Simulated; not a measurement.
# The (110) face of bcc W (6-atom slab): surface electronic structure, part 2 of 2

Aim: the bands that angle-resolved photoemission would see on the (110) face of bcc W (6-atom slab), and the vacuum level. Spin–orbit coupling is left out of the bands unless a step names it.

From the literature, measured:
- Work function, clean W(110), literature thermionic value: 5.25 eV (thermionic emission (literature); single crystal used for calibration; Literature thermionic value used here to calibrate the spectrometer). Quoted in “Viable thermionic emission from graphene-covered metals”, 2012, arxiv:1204.5260.
- Band energy, binding energy below Fermi level of the Dirac-like surface resonance crossing at surface Gamma (kx = 0, ky = 0): 1.25 eV (spin-resolved time-of-flight momentum microscopy (ARPES); clean W(110) single-crystal surface; Surface resonance overlapping bulk bands, not a true gap state; crossing energy read from momentum-microscopy band sections.). “Spin texture of time-reversal symmetry invariant surface states on W(110)”, 2016, pmc:4942615.
- Work function, clean W(110): 5.22 eV (Literature experimental value quoted in the paper's theory part, without source or temperature). Quoted in “Observation of hydrogen-induced Dzyaloshinskii-Moriya interaction and reversible switching of magnetic chirality”, 2021, arxiv:2103.01166.

DFT, PBEsol, plane-wave PAW, scalar-relativistic; PAW set soft_1.

So far, work function, upper face (eV): step 2 (relaxation) 4.86.

## Step 3: Bands by layer

This is the main run. States are solved along the surface zone's path and weighed by where they lie along the normal, since photoemission sees the top layers.

File input.yaml:

```yaml
crystal:
  lattice:
    - [3.165, 0.0, 0.0]
    - [1.5825, 2.2379929625, 0.0]
    - [0.0, 0.0, 25.1899648123]
  atoms:
    - { symbol: W, position: [0.0, 0.0, 0.7178913332] }
    - { symbol: W, position: [0.5, 0.0, 0.6329193706] }
    - { symbol: W, position: [0.0, 0.0, 0.544422312] }
    - { symbol: W, position: [0.5, 0.0, 0.455577688] }
    - { symbol: W, position: [0.0, 0.0, 0.3670806294] }
    - { symbol: W, position: [0.5, 0.0, 0.2821086668] }
kpoints:
  mp_grid: { grid: [16, 16, 1] }
scf:
  occupations: { method: fermi_dirac, width: 0.05 }
  n_extra_bands: 8
hamiltonian:
  xc: pbesol
  pseudopotentials: { kind: paw, paw: { folder: soft_1 }, xc_functional: pbe }
output:
  forces: true
  write_potential: true
  volumetric_format: []
  dos:
    projected: true
    de: 0.05
    e_range: [-30, 12]
    method: { smearing: { sigma: 0.15, scheme: gaussian } }
  eigenstates:
    kpoints:
      - [0.5, 0.0, 0.0]
      - [0.45, 0.0, 0.0]
      - [0.4, 0.0, 0.0]
      - [0.35, 0.0, 0.0]
      - [0.3, 0.0, 0.0]
      - [0.25, 0.0, 0.0]
      # [... 30 more points ...]
      - [0.44444444, -0.44444444, 0.0]
      - [0.47222222, -0.47222222, 0.0]
    e_range: [-8.0, 4.0]
    unfold:
      supercell_matrix: [[1, 0, 0], [0, 1, 0], [0, 0, 1]]
      layers:
        axis: 3
        edges: [0.123315, 0.411329, 0.411429, 0.588571, 0.588671, 0.876684]
```

Started as:

```
> dft run input.yaml --threads 4 --pin off --max-ram 11264MiB --backend cpu --events-out ev --progress --plain --runs-dir out
```

Numbers of over 12 decimals in the logs are rounded to 6 here.

The log of the run:

```text
[...]
Crystal: 6 atoms, lattice volume = 178.427 Å³
Basis set: ecut = 420 eV, 3543 PW (Γ), exchange–correlation on 48×40×360 points (8 copies of the dense FFT grid, shifted against one another)
Bands: 50, of which v1, the nominal top of the filled ones, is band 42 counted from 1 (41 counted from 0)
Symmetry: 8 space group operations
[...]
k-points: 73 of 256
[...]
SCF iter   1: F=—  HF=-61544.833250 eV  |F-HF|=—  |Δ(HF+E_count)|=         —  Δρ=5.00e-2  dr2=2.18e1  ethr=3.10e-3  ⟨swp⟩=9.9  Hψ=18124  notcnv=0  defer=1
[...]
SCF iter  10: F=-61542.353154 eV  HF=-61542.353154 eV  |F-HF|=1.19e-8  |Δ(HF+E_count)|=   1.40e-7  Δρ=3.79e-6  dr2=2.75e-8  ethr=1.19e-10  ⟨swp⟩=16.9  Hψ=33920  notcnv=0
SCF 1 converged in 10 iterations: F = -61542.353154 eV  dr2 = 2.75e-8
[...]
NSCF: frozen V_eff on 38 k-points
[...]
SCF converged after 10 iterations
Free energy (F): -61542.353154 eV
[...]
Internal energy: -61542.319511 eV  (E = F + TS)
E sigma→0 (E₀):  -61542.336333 eV
Entropy (-TS):   -0.033643 eV (-5.607 meV/atom)
Fermi energy:    9.624613 eV
[...]
--- Forces (eV/Å), atoms counted from 1 ---
  atom   1  W      0.00000000     0.00000000    -0.02288581
  atom   2  W      0.00000000     0.00000000     0.03186278
  atom   3  W      0.00000000     0.00000000    -0.15429859
  atom   4  W      0.00000000     0.00000000     0.15429859
  atom   5  W      0.00000000     0.00000000    -0.03186278
  atom   6  W      0.00000000     0.00000000     0.02288581
  max |Σ_I F_I| component: 3.82e-17 eV/Å
--- Band table (eV; the first three rows and the last of 73) ---
  k-point 0: bands = [... 38 lower, 8.4548, 8.4603, 8.5031, 8.5346, 9.1792, 9.8045, 10.4238, 10.5271, ... 4 higher]
  k-point 1: bands = [... 38 lower, 8.4503, 8.4651, 8.4760, 8.5278, 9.1069, 9.4377, 9.8212, 10.4539, ... 4 higher]
  k-point 2: bands = [... 38 lower, 8.3970, 8.4312, 8.7702, 8.8228, 8.8836, 8.9469, 9.1176, 9.7768, ... 4 higher]
  k-point 72: bands = [... 38 lower, 7.9451, 8.0674, 8.5889, 8.6944, 8.8070, 9.7375, 10.7610, 10.9635, ... 4 higher]
```

Elapsed: 11 s, on 4 threads of Intel Xeon 6975P-C (Granite Rapids), shared host; peak memory 0.8 GiB; 40 s of CPU time.

The column dr2 measures how far the density is from self-consistency, as an energy; F and HF (Harris–Foulkes) agree once it is small.

This step gave:

```
free energy                                    : -61542.3532 eV
energy at zero smearing                        : -61542.3363 eV
smearing term TS                               : 0.03364 eV
Fermi energy                                   : 9.625 eV
zero of energy                                 : Fermi level
share of occupied states in no projected shell : 0.0226 of the occupied states in the window
DOS at the Fermi level                         : 4.034 states/eV/cell
work function, upper face                      : 4.920 eV
work function, lower face                      : 4.920 eV
```

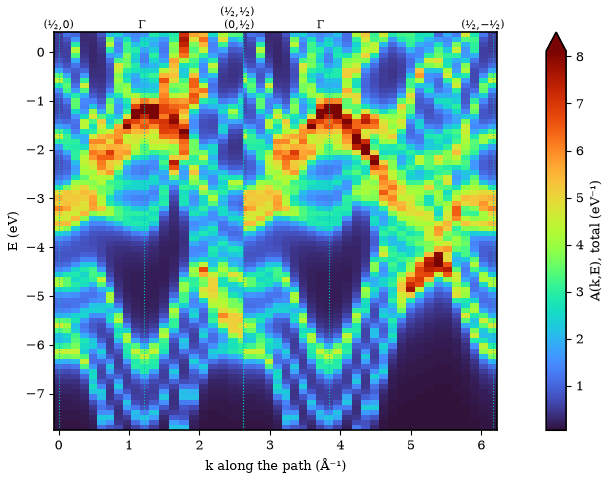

A(k,E), total over k along the path and E. Zero: Fermi level.

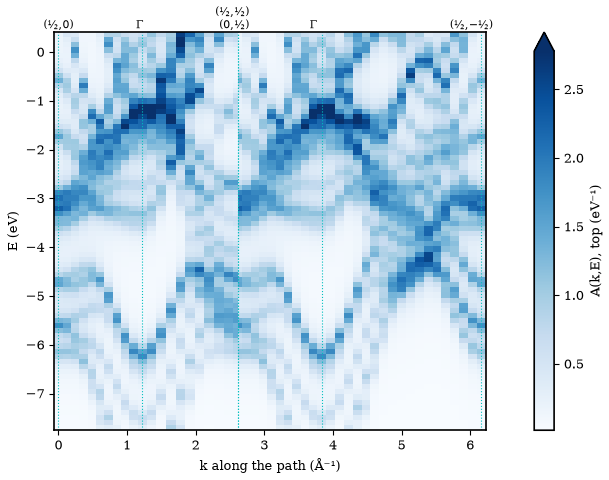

A(k,E), top over k along the path and E. Zero: Fermi level.

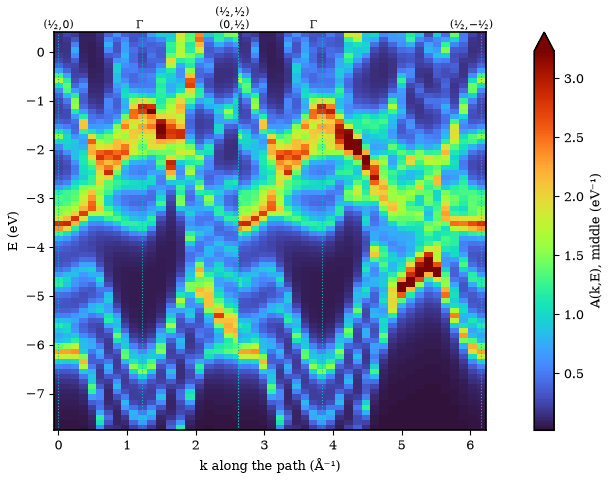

A(k,E), middle over k along the path and E. Zero: Fermi level.

Peaks of A(k,E) at the labelled points: for each region the eleven nearest the zero at most, each over 6 % of that point's highest, and the highest may be left out; weight and spread sum the levels within three half widths or 0.3 eV, so near peaks share levels. Peaks of the spectral function, the first 40 of 113 rows:

```tsv
point	weight on	E (eV)	A (1/eV)	weight near the peak	rms spread of levels (eV)
(½,0)	total	-6.16	4.621	2	0
(½,0)	total	-5.6	4.721	2	0
(½,0)	total	-4.72	4.575	2	0
(½,0)	total	-3.54	5.403	4	0.164
(½,0)	total	-3.22	6.068	6	0.249
(½,0)	total	-2.96	5.646	4	0.14
(½,0)	total	-1.74	4.498	2	0
(½,0)	total	-0.56	4.443	2	0
(½,0)	top	-5.6	1.779	0.775	0
(½,0)	top	-4.72	1.638	0.721	0
(½,0)	top	-3.52	1.263	1.18	0.153
(½,0)	top	-3.2	2.268	1.955	0.222
(½,0)	top	-2.96	2.146	1.582	0.14
(½,0)	top	-1.74	1.497	0.665	0
(½,0)	top	-0.56	1.38	0.617	0
(½,0)	middle	-6.16	2.33	1.054	0
(½,0)	middle	-5.6	1.162	0.448	0
(½,0)	middle	-4.72	1.3	0.557	0
(½,0)	middle	-3.54	2.906	1.639	0.139
(½,0)	middle	-3.24	1.55	2.088	0.251
(½,0)	middle	-2.96	1.354	0.835	0.139
(½,0)	middle	-1.74	1.501	0.669	0
(½,0)	middle	-0.56	1.682	0.765	0
Γ	total	-3.56	2.855	2	0.135
Γ	total	-3.32	2.952	2	0.135
Γ	total	-2.74	2.687	1	0
Γ	total	-2.04	3.424	2	0.146
Γ	total	-1.52	6.612	8	0.236
Γ	total	-1.16	10.26	7	0.176
Γ	total	-0.46	2.927	1	0
Γ	total	0.18	2.719	1	0
Γ	top	-7.52	0.703	0.313	0
Γ	top	-6.22	1.855	1.043	0.124
Γ	top	-3.3	1.141	0.678	0.129
Γ	top	-2.74	0.795	0.286	0
Γ	top	-1.48	2.213	2.693	0.226
Γ	top	-1.16	3.63	2.391	0.165
Γ	top	-0.44	1.208	0.437	0
Γ	top	0.18	1.142	0.439	0
Γ	middle	-6.54	1.528	0.914	0.139
```

The DOS has structure finer than the step of the table below, so its rows give means over 1 eV, whole bins alone (the curve runs from -11.3 to 0.125 eV). Peaks (eV: height): total -4.7: 6.82, -3.0: 9.47, -2.0: 8.23, -0.1: 4.11; W 5d -4.7: 5.53, -3.0: 8.97, -2.0: 7.18; W 6s -6.1: 1.56, -5.3: 1.36, -4.7: 1.16, -1.8: 0.730; W 6p* -2.9: 0.237, -1.8: 0.392, -1.0: 0.342, -0.2: 0.385.

* holds the states left over by the projection beside any projected weight of its own. Table of DOS by E, zero at the Fermi level; means over each step; values in states/eV/cell:

```tsv
E (eV)	total	W 5d	W 6s	W 6p*
-10	0.00469	0	0.00464	4.2e-5
-9	0.211	0.00192	0.206	0.00373
-8	0.473	0.0209	0.439	0.0140
-7	0.864	0.131	0.703	0.0296
-6	2.96	1.69	1.21	0.0583
-5	5.35	4.16	1.08	0.104
-4	4.12	3.70	0.330	0.0908
-3	8.10	7.70	0.204	0.195
-2	7.40	6.51	0.582	0.310
-1	4.76	3.97	0.484	0.304
```

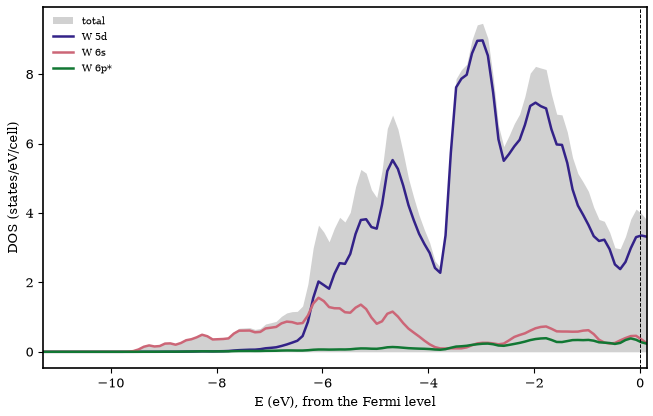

DOS against E.

This run's widths, added to any smearing of the DOS itself: Gaussian 0.1 eV, Lorentzian 0.1 eV plus 0.05 an eV of depth. Table of intensity by binding energy, zero at the Fermi level; values in % of the maximum within 13 eV:

```tsv
binding energy (eV)	21.2 eV	40.8 eV	600 eV	1486.7 eV	9251.7 eV
-1	1.31	1.37	1.33	1.32	1.42
0	23.0	25.5	23.3	22.9	24.8
1	51.8	57.5	52.7	51.6	56.2
2	86.3	87.6	87.4	86.9	91.1
3	99.6	99.5	99.6	99.6	99.6
4	43.9	43.6	44.7	44.5	47.0
5	46.9	44.9	50.1	49.6	58.3
6	22.0	20.3	26.0	25.2	36.8
7	3.86	3.63	6.19	5.63	12.5
8	1.36	1.30	2.77	2.42	6.60
9	0.680	0.660	1.40	1.22	3.37
10	0.426	0.414	0.571	0.536	0.964
11	0.302	0.295	0.360	0.347	0.518
```

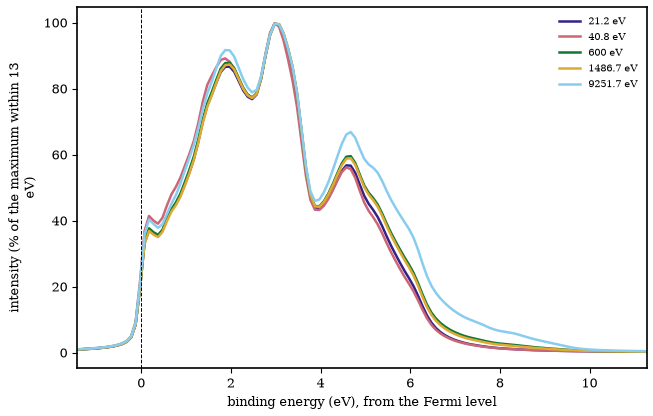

Intensity, plotted against binding energy.

Maxima picked by a test of local sharpness, so broad peaks and shoulders can be missing; peaks within 0.45 eV of a curve's cut are left out. Valence peaks, by row:

```tsv
photon energy (eV)	binding energy (eV)	height (% of the maximum within 13 eV)	main shell	its share (%)
21.2	4.6	56.99	W 5d	99.69
21.2	3	100	W 5d	99.73
21.2	1.95	86.83	W 5d	99.49
21.2	0.15	37.19	W 5d	98.9
40.8	4.6	56.28	W 5d	99.79
40.8	3	100	W 5d	99.88
40.8	1.85	89.27	W 5d	99.77
40.8	0.15	41.46	W 5d	99.57
600	4.65	59.78	W 5d	94.31
600	3	100	W 5d	98.85
600	1.95	87.98	W 5d	97.09
600	0.15	37.71	W 5d	95.34
1487	4.65	59.16	W 5d	95.7
1487	3	100	W 5d	99.1
1487	1.95	87.45	W 5d	97.73
1487	0.15	36.94	W 5d	96.31
9252	4.65	67	W 5d	81.85
9252	3	100	W 5d	95.88
9252	1.9	91.88	W 5d	89.69
9252	0.2	40.38	W 5d	84.5
```

The planar mean, electrostatic potential oscillates, so the rows of the table below give means over windows of 2.24 Å about each position, cut where the curve ends. Its maxima inside the range that stand out by 2 % of the span (Å: eV): 8.1: -3.72, 10.4: -2.82, 12.6: -2.63, 14.8: -2.82, 17.1: -3.72. Its minima: 7.1: -18.2, 9.2: -18.7, 11.5: -18.6, 13.7: -18.6, 16.0: -18.7, 18.1: -18.2.

From the Fermi level. The planar mean, electrostatic potential by z; means over each step:

```tsv
z (Å)	planar mean, electrostatic potential (eV)
1.12	4.92
3.36	4.90
5.60	0.145
7.84	-11.9
10.08	-11.4
12.32	-11.3
14.56	-11.4
16.80	-12.1
19.04	-5.26
21.28	4.84
23.52	4.92
```

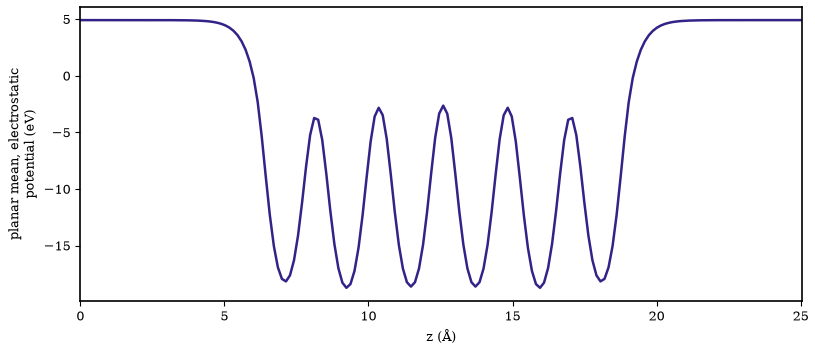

Planar mean, electrostatic potential against z.

Shapes are the site's partial DOS without matrix elements, which overweights lines from ligand s bands. Intensity, W L-beta5 against emission energy less the core level's binding energy, zero at the Fermi level; read off at these points:

```tsv
emission energy less the core level's binding energy (eV)	intensity, W L-beta5 (% of the unpolarised maximum)
-11.00	13.2
-10.50	14.9
-10.00	17.1
-9.50	19.7
-9.00	22.9
-8.50	26.8
-8.00	31.5
-7.50	37.2
-7.00	44.0
-6.50	51.7
-6.00	60.2
-5.50	69.0
-5.00	77.6
-4.50	85.5
-4.00	92.2
-3.50	97.1
-3.00	99.7
-2.78	100.0
-2.50	99.5
-2.00	96.3
-1.50	90.4
-1.00	82.3
-0.50	72.9
0.00	63.0
0.50	53.5
1.00	45.0
```

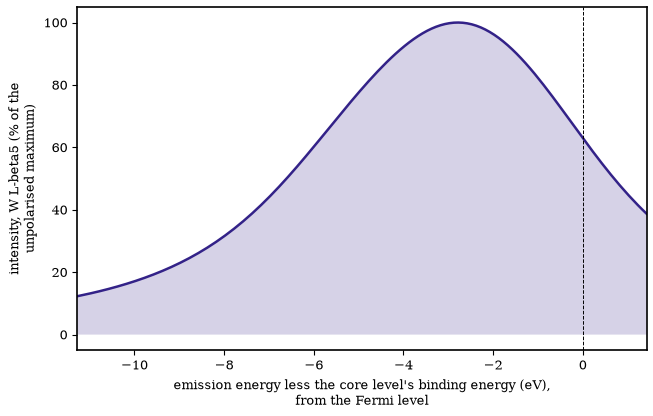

Intensity, W L-beta5 against emission energy less the core level's binding energy.

Sums over each group's atoms; left-over states aren't shared out by site. Site centres, by row:

```tsv
group	element	shell	occupied states	centre of occupied part (eV)	centre up to the window's top (eV)
layer 1	W	6s	0.9853	-3.974	-3.898
layer 1	W	5d	4.854	-2.446	-2.354
layer 2	W	6s	0.8574	-5.51	-5.468
layer 2	W	5d	4.891	-3.298	-3.237
layer 3	W	6s	0.8763	-5.337	-5.299
layer 3	W	5d	4.898	-3.183	-3.114
middle	W	6s	0.8763	-5.337	-5.299
middle	W	5d	4.898	-3.183	-3.114
other layers	W	6s	1.843	-4.688	-4.624
other layers	W	5d	9.744	-2.873	-2.793
```

Shapes are the site's partial DOS without matrix elements, which overweights lines from ligand s bands. Emission peaks, by row:

```tsv
line	energy (eV)	height (%)
W L-beta5	-2.8	100
```

Recipe: projected DOS times atomic cross section and asymmetry factor (linear light, 0° from the polarisation), occupied states only, Fermi edge at 300 K, a Lorentzian width of 0.1 eV growing by 0.05 eV per eV of binding energy, and a resolution of 0.1 eV. Each atom is damped by exp[−depth/(λ cos θ)], θ = 30° from the normal, λ from the universal curve. Curves are cut 10 eV under the photon energy, above any shell that the free atom's threshold puts out of reach, or at the lower edge of the window: 11.2 eV at 21.2 eV, 11.3 eV at 40.8 eV, 11.3 eV at 600 eV, 11.3 eV at 1486.7 eV and 11.3 eV at 9251.7 eV. A star in tables and legends marks shells that hold the states left over by the projection (2.3 % of the filled ones), a stand-in for orbitals that the files don't project on. Matrix elements of the solid and inelastic losses aren't modelled, nor non-dipole terms, which matter above 3 keV.

How the area divides among the shells (%):

```tsv
shell	21.2 eV	40.8 eV	600 eV	1486.7 eV	9251.7 eV
W 6s	0.1	0.1	5.0	3.7	16.2
W 5d	99.5	99.7	94.7	96.0	82.8
```

Regions along c: top from 14.8 to 22.1 Å, middle from 10.4 to 14.8 Å.

States with weight above 0.08 nearest the zero at (½,0) of the zone, within the window kept, -8.0 to 0.4 eV (levels that the program groups as degenerate share a row):

```tsv
E (eV)	weight, total	weight, top	weight, middle
-6.16	2.00	0.47	1.05
-5.60	2.00	0.78	0.45
-4.72	2.00	0.72	0.56
-3.55	2.00	0.37	1.25
-3.22	2.00	0.81	0.39
-2.94	2.00	0.78	0.45
-1.73	2.00	0.67	0.67
-0.57	2.00	0.62	0.77
```

States with weight above 0.08 nearest the zero at Γ of the zone, within the window kept, -8.0 to 0.4 eV (levels that the program groups as degenerate share a row):

```tsv
E (eV)	weight, total	weight, top	weight, middle
-1.78	1.00	0.30	0.39
-1.56	1.00	0.17	0.66
-1.50	1.00	0.47	0.06
-1.28	1.00	0.32	0.36
-1.17	1.00	0.47	0.07
-1.16	1.00	0.40	0.20
-1.12	1.00	0.24	0.51
-1.09	1.00	0.32	0.36
-0.45	1.00	0.44	0.13
0.18	1.00	0.44	0.12
```

States with weight above 0.08 nearest the zero at (0,½) of the zone, within the window kept, -8.0 to 0.4 eV (levels that the program groups as degenerate share a row):

```tsv
E (eV)	weight, total	weight, top	weight, middle
-5.14	1.00	0.42	0.17
-4.63	1.00	0.40	0.20
-4.61	1.00	0.41	0.19
-4.07	1.00	0.32	0.36
-3.44	1.00	0.24	0.52
-2.71	1.00	0.43	0.14
-2.67	1.00	0.32	0.35
-1.31	1.00	0.31	0.39
-1.00	1.00	0.31	0.38
0.32	1.00	0.25	0.50
```

States with weight above 0.08 nearest the zero at (½,½) of the zone, within the window kept, -8.0 to 0.4 eV (levels that the program groups as degenerate share a row):

```tsv
E (eV)	weight, total	weight, top	weight, middle
-6.16	2.00	0.47	1.05
-5.60	2.00	0.78	0.45
-4.72	2.00	0.72	0.56
-3.55	2.00	0.37	1.25
-3.22	2.00	0.81	0.39
-2.94	2.00	0.78	0.45
-1.73	2.00	0.67	0.67
-0.57	2.00	0.62	0.77
```

The largest force component on a free atom is 0.032 eV/Å, a little over the usual target of 0.03 eV/Å. The work function differs by 0.06 eV from that of the relaxation's coarser mesh, a measure of the mesh error. At the Fermi level the DOS is 4.03 states/eV a cell, and on the broadened curves W 5d holds 83 % of the total there.

## Step 4: Results

```
work function                                                                : 4.92 eV
W 5d centre of the filled part above −10 eV, from the plotted curve, layer 3 : -3.16 eV
W 5d centre of the filled part above −10 eV, from the plotted curve, middle  : -3.16 eV
W 5d centre of the filled part above −10 eV, from the plotted curve, layer 1 : -2.41 eV
```

What this shows: The Fermi level of the (110) face of bcc W (6-atom slab) lies 4.92 eV below the vacuum. No level with weight over 0.3 between −3.0 and 0.4 eV at the labelled points has over 36 % of its weight in the top region and under 6 % in the middle, the test used here for a surface state; levels near these limits can still be surface states of a thicker slab. At 21.2 eV the valence spectrum has its highest listed peaks within 10.8 eV at 0.1 eV (W 5d), 1.9 eV (W 5d), 3.0 eV (W 5d) and 4.6 eV (W 5d). At 1486.7 eV the valence spectrum has its highest listed peaks within 10.9 eV at 0.1 eV (W 5d), 1.9 eV (W 5d), 3.0 eV (W 5d) and 4.7 eV (W 5d). The shell named is the one with most of the intensity, cross sections included, not always the one with most states there. In the main run, from 1486.7 eV towards hard X-rays the W 6s share grows by 12 points, as its cross section falls more slowly with photon energy than those of the shells it gains on. Against experiment, the work function is 4.92 eV here and 5.25 eV measured (quoted in “Viable thermionic emission from graphene-covered metals”, 2012, arxiv:1204.5260), 0.33 eV lower in the calculation. Papers on this face give 5.22 to 5.25 eV, so a single measurement carries that much doubt. Small or evenly spaced maxima in the DOS and spectra can be ripples of the k-mesh or the slab's few quantum-well levels. Spin–orbit coupling is left out, which matters for the heavy atoms here. The slab's own atoms span 11.0 Å, so bulk bands appear as a few quantum-well levels, and states of the two faces can mix.

[Logs are printed without paths, hosts, clocks, repeated set-up lines and the standing remarks that a program may print on its own settings, such as how far it seeks lower states.]

[Hosts, paths, dates, database ids (printed as entryN), source tags and the programs' standing remarks are cut or masked in the printed files.]

[Maps of the electrostatic potential energy from the program leave out the sawtooth potential of an applied field or a dipole correction, so their vacuum need not be flat; work functions include it.]
